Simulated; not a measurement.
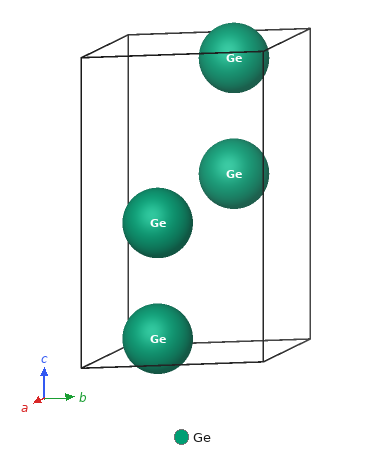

Spheres-only drawing of the structure, looking slightly off an axis. The wireframe shows the conventional unit cell. Cell: a = 3.805 Å, b = 3.805 Å, c = 6.301 Å, α = 90.00°, β = 90.00°, γ = 120.00°.

What is this?

- The element is germanium.
- Space group P6_3/mmc (No. 194), lattice primitive hexagonal.
- The structure type is hexagonal diamond (lonsdaleite type).
- The cell holds four atoms.
- Ge bonds to four Ge in a tetrahedral arrangement at about 2.3 Å.

It goes back to a structure listed in the Materials Project. It was relaxed with DFT LDA, scalar-relativistic, plane waves, PAW under a constraint or pressure on the cell, so some stress remains.

At this level of theory the cell isn't at rest (compressed, at 11 GPa), so its distances can differ from those at equilibrium, the more so the softer the solid.

Timing: the LDA cell relaxation behind this (4 atoms in its input) took 15 s on one thread of AMD EPYC 9R45 (Zen 5), with a peak memory of 0.54 GiB. The host was shared, so the time is rough. The program was a development build.
